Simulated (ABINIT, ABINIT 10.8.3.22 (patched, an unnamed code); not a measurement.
# LiF (P6_3mc): G0W0 with ABINIT, start to end

Wanted: ground state, empty states, screening and self-energy for LiF (P6_3mc).

Main program and level: ABINIT 10.8.3.22 (patched build); LDA and many-body steps on it, plane waves.

## 1. Set-up

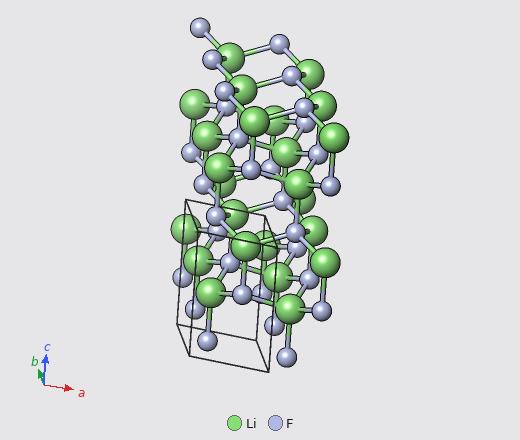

The starting structure, seen from a free direction (lithium green, fluorine light blue). 2×3×2 cells are drawn. Some periodic images of atoms are drawn too.

The cell and positions are those that the Materials Project relaxed with its own functionals (PBE, PBE+U or r2SCAN), kept fixed. This is not the form that LiF usually takes at ambient conditions.

## 2. Ground state

This step: ABINIT 10.8.3.22 (patched build); DFT, LDA, plane waves, norm-conserving pseudopotentials.

The ground-state density comes first.

File run.abi:

```
acell 3*1.0 Angstrom
rprim 
  3.060939817494 -0.000000000024 0.000000000000
  -1.530469908727 2.650851641417 0.000000000000
  0.000000000000 0.000000000000 4.807324570000
ntypat 2
znucl 3 9
natom 4
typat 1 1 2 2
xred 
  0.333333333333 0.666666666667 0.381154260000
  0.666666666667 0.333333333333 0.881154260000
  0.333333333333 0.666666666667 0.993843740000
  0.666666666667 0.333333333333 0.493843740000
pp_dirpath "pseudos"
pseudos "Li.upf, F.upf"
ecut 36
ngkpt 6 6 4
nshiftk 1
shiftk 0 0 0
kptopt 1
chksymbreak 0
nband 16
occopt 1
tolvrs 1e-10
nstep 60
prtwf 0
optforces 0
optstress 0
indata_prefix "in"
outdata_prefix "out"
tmpdata_prefix "tmp"
```

Command:

```console
> abinit run.abi > log
```

Numbers of over 12 decimals in the logs are rounded to 6 here.

The log of the run:

```text
.Version 10.8.3.22 of ABINIT. v10.8.2 released Aug 2026.

 Symmetries : space group P6_3 m c (#186); Bravais hP (primitive hexag.)
================================================================================
 Values of the parameters that define the memory need of the present run
     intxc =       0    ionmov =       0      iscf =       7    lmnmax =       5
     lnmax =       5     mgfft =      50  mpssoang =       3    mqgrid =    3001
     natom =       4  nloc_mem =       1    nspden =       1   nspinor =       1
    nsppol =       1      nsym =      12    n1xccc =    2501    ntypat =       2
    occopt =       1   xclevel =       1
-    mband =          16        mffmem =           1         mkmem =          21
       mpw =        2730          nfft =       51200          nkpt =          21
================================================================================
  Rough estimation (10% accuracy) of disk space for files :
================================================================================

--------------------------------------------------------------------------------
------------- Echo of variables that govern the present computation ------------
--------------------------------------------------------------------------------
 -outvars: echo values of preprocessed input variables --------
            acell      1.8897261259E+00  1.8897261259E+00  1.8897261259E+00 Bohr

      chksymbreak           0
             ecut      3.60000000E+01 Hartree
-          fftalg         112

              ixc       -1012
              kpt      0.00000000E+00  0.00000000E+00  0.00000000E+00
                       1.66666667E-01  0.00000000E+00  0.00000000E+00
                       3.33333333E-01  0.00000000E+00  0.00000000E+00
                       5.00000000E-01  0.00000000E+00  0.00000000E+00
                       1.66666667E-01  1.66666667E-01  0.00000000E+00
                       3.33333333E-01  1.66666667E-01  0.00000000E+00
                       3.33333333E-01  3.33333333E-01  0.00000000E+00
                       0.00000000E+00  0.00000000E+00  2.50000000E-01
                       1.66666667E-01  0.00000000E+00  2.50000000E-01
   [... 10 further rows ...]
                       3.33333333E-01  1.66666667E-01  5.00000000E-01
                       3.33333333E-01  3.33333333E-01  5.00000000E-01
         kptrlatt        6    0    0      0    6    0      0    0    4
          kptrlen      3.47060277E+01
P           mkmem          21
            natom           4
            nband          16
            ngfft          32      32      50
             nkpt          21
            nstep          60
             nsym          12
           ntypat           2
              occ      2.000000  2.000000  2.000000  2.000000  2.000000  2.000000
                       2.000000  2.000000  2.000000  2.000000  0.000000  0.000000
                       0.000000  0.000000  0.000000  0.000000
        optforces           0
        optstress           0
            prtwf           0
            rprim      3.0609398175E+00 -2.4000000000E-11  0.0000000000E+00
[...]
spgroup         186

           tolvrs      1.00000000E-10

             xred      3.3333333333E-01  6.6666666667E-01  3.8115426000E-01
[...]
znucl        3.00000    9.00000

================================================================================

 chkinp: Checking input parameters for consistency.

================================================================================
== DATASET  1 ==================================================================
-   mpi_nproc: 1, omp_nthreads: -1 (-1 if OMP is not activated)

--- !DatasetInfo
iteration_state: {dtset: 1, }
dimensions: {natom: 4, nkpt: 21, mband: 16, nsppol: 1, nspinor: 1, nspden: 1, mpw: 2730, }
cutoff_energies: {ecut:  36.0, pawecutdg:  -1.0, }
electrons: {nelect:   2.00000000E+01, charge:   0.00000000E+00, occopt:   1.00000000E+00, tsmear:   1.00000000E-02, }

 Real(R)+Recip(G) space primitive vectors, cartesian coordinates (Bohr,Bohr^-1):
 R(1)=  5.7843379  0.0000000  0.0000000  G(1)=  0.1728806  0.0998127  0.0000000
 R(2)= -2.8921690  5.0093836  0.0000000  G(2)=  0.0000000  0.1996254  0.0000000
 R(3)=  0.0000000  0.0000000  9.0845268  G(3)=  0.0000000  0.0000000  0.1100773
 Unit cell volume ucvol=  2.6323296E+02 bohr^3
 Angles (23,13,12)=  9.00000000E+01  9.00000000E+01  1.20000000E+02 degrees

 getcut: wavevector=  0.0000  0.0000  0.0000  ngfft=  32  32  50
         ecut(hartree)=     36.000   => boxcut(ratio)=   2.03775

--- Pseudopotential description ------------------------------------------------
- Li Generated using ONCVPSP code by D. R. Hamann
-  3.00000   3.00000  180309                  znucl, zion, pspdat
12 -1012 1 -1 1944                            pspcod,pspxc,lmax,lloc,mmax
     nproj     2     2     0
  pspatm : epsatm=    2.61415252
         --- l  ekb(1:nproj) -->
[...]
pspatm: atomic psp has been read  and splines computed

- F Generated using ONCVPSP code by D. R. Hamann
-  9.00000   7.00000  201202                  znucl, zion, pspdat
12 -1012 2 -1 824                             pspcod,pspxc,lmax,lloc,mmax
     nproj     2     2     1
  pspatm : epsatm=    4.94580260
         --- l  ekb(1:nproj) -->
[...]
2   -2.364936
 pspatm: atomic psp has been read  and splines computed

   3.02398205E+02                                ecore*ucvol(ha*bohr**3)
--------------------------------------------------------------------------------

_setup2: Arith. and geom. avg. npw (full set) are    2714.979    2714.968

================================================================================

--- !BeginCycle
iteration_state: {dtset: 1, }
solver: {iscf: 7, nstep: 60, nline: 4, wfoptalg: 0, }
tolerances: {tolvrs: 1.00E-10, }

     iter   Etot(hartree)      deltaE(h)  residm     vres2
 ETOT  1  -63.533237092190    -6.353E+01 8.383E-02 2.016E+02
 ETOT  2  -63.555154713673    -2.192E-02 7.345E-03 2.059E+02
 ETOT  3  -63.653691612651    -9.854E-02 3.367E-03 2.132E+00
 ETOT  4  -63.654606192579    -9.146E-04 4.671E-04 2.861E-03
 ETOT  5  -63.654606665932    -4.734E-07 3.372E-04 3.615E-04
 ETOT  6  -63.654606750669    -8.474E-08 5.229E-04 3.611E-06
 ETOT  7  -63.654606751186    -5.174E-10 1.309E-04 3.403E-07
 ETOT  8  -63.654606751295    -1.086E-10 5.393E-05 2.546E-09
 ETOT  9  -63.654606751297    -1.769E-12 1.241E-05 7.410E-11

 At SCF step    9       vres2   =  7.41E-11 < tolvrs=  1.00E-10 =>converged.

--- !ResultsGS
iteration_state: {dtset: 1, }
comment   : Summary of ground state results
lattice_vectors:
- [  5.7843379,  -0.0000000,   0.0000000, ]
- [ -2.8921690,   5.0093836,   0.0000000, ]
- [  0.0000000,   0.0000000,   9.0845268, ]
lattice_lengths: [   5.78434,    5.78434,    9.08453, ]
lattice_angles: [ 90.000,  90.000, 120.000, ] # degrees, (23, 13, 12)
lattice_volume:   2.6323296E+02
convergence: {deltae: -1.769E-12, res2:  7.410E-11, residm:  1.241E-05, diffor:  0.000E+00, }
etotal    :  -6.36546068E+01
entropy   :   0.00000000E+00
fermie    :  -1.01102758E-01
cartesian_stress_tensor: null
pressure_GPa: null
xred      :
- [  3.3333E-01,   6.6667E-01,   3.8115E-01, Li]
- [  6.6667E-01,   3.3333E-01,   8.8115E-01, Li]
- [  3.3333E-01,   6.6667E-01,   9.9384E-01,  F]
- [  6.6667E-01,   3.3333E-01,   4.9384E-01,  F]
cartesian_forces: null
force_length_stats: {min: null, max: null, mean: null, }

 Integrated electronic density in atomic spheres:
 ------------------------------------------------
 Atom  Sphere_radius  Integrated_density
[...]
4        2.00000          7.06302034
================================================================================

 ----iterations are completed or convergence reached----

 Mean square residual over all n,k,spin=   12.809E-08; max=  12.410E-06
 reduced coordinates (array xred) for    4 atoms
       0.333333333333      0.666666666667      0.381154260000
       0.666666666667      0.333333333333      0.881154260000
       0.333333333333      0.666666666667      0.993843740000
       0.666666666667      0.333333333333      0.493843740000
 rms dE/dt=  0.0000E+00; max dE/dt=  0.0000E+00; dE/dt below (all hartree)
    1       0.000000000000      0.000000000000      0.000000000000
    2       0.000000000000      0.000000000000      0.000000000000
    3       0.000000000000      0.000000000000      0.000000000000
    4       0.000000000000      0.000000000000      0.000000000000

 cartesian coordinates (angstrom) at end:
    1      1.333e-11     1.767234     1.832332
    2      1.530470     0.883617     4.235995
    3      1.333e-11     1.767234     4.777729
    4      1.530470     0.883617     2.374067
 length scales=  1.889726125908  1.889726125908  1.889726125908 bohr
              =  1.000000000000  1.000000000000  1.000000000000 angstroms
 prteigrs : about to open file out_EIG
 Fermi (or HOMO) energy (hartree) =  -0.10110   Average Vxc (hartree)=  -0.35315
 Eigenvalues (hartree) for nkpt=  21  k points:
 kpt#   1, nband= 16, wtk=  0.00694, kpt=  0.0000  0.0000  0.0000 (reduced coord)
  -1.54113   -1.53923   -0.79874   -0.78975   -0.18464   -0.11891   -0.11891   -0.10671
  -0.10671   -0.10110    0.17925    0.33405    0.45524    0.57215    0.57215    0.61217
 prteigrs : prtvol=0 or 1, do not print more k-points.

--- !EnergyTerms
iteration_state     : {dtset: 1, }
comment             : Components of total free energy in Hartree
kinetic             :  4.27873615363273E+01
hartree             :  1.92892086899816E+01
xc                  : -1.41115524779428E+01
Ewald energy        : -3.70533766713863E+01
psp_core            :  1.14878550845664E+00
local_psp           : -6.12394710923632E+01
non_local_psp       : -1.44755622443698E+01
total_energy        : -6.36546067512965E+01
total_energy_eV     : -1.73213009064556E+03
band_energy         : -1.09640228488399E+01

== END DATASET(S) ==============================================================
================================================================================

 -outvars: echo values of variables after computation  --------
           etotal     -6.3654606751E+01
            nband          16
             nkpt          21
          spgroup         186
 [... the other variables as echoed above ...]

 Calculation completed.
```

The job ended after 21 s (1 MPI rank of Arm Neoverse V1, shared host; peak memory 0.07 GiB).

Numbers from this step:

```
total energy               : -1732.1301 eV
gap                        : 7.629 eV
k of the valence top       : 0, 0, 0
k of the conduction bottom : 0, 0, 0
least direct gap           : 7.629 eV
```

The gap is direct, at Γ.

(Part 1 of 3 ends here.)

[Paths, hosts, dates, memory and timing lines, banners, echoed tables and standing remarks are left out of the program output.]

[Logs are printed without paths, hosts, clocks, repeated set-up lines and the standing remarks that a program may print on its own settings, such as how far it seeks lower states.]

[Runs of the session that timed out or met a known fault of the program may be left out.]

[Hosts, paths, dates, database ids (printed as entryN), source tags and the programs' standing remarks are cut or masked in the printed files.]

[G0W0 gaps are taken among the corrected bands and points alone; a level outside them can change the order at an edge.]

[Where the unnamed code stands beside ABINIT at settings called matched, ABINIT's density can come from a denser mesh and the files from another edition; pairs whose starting gaps differed by over 0.03 eV were left out, so agreement reads better than it is.]
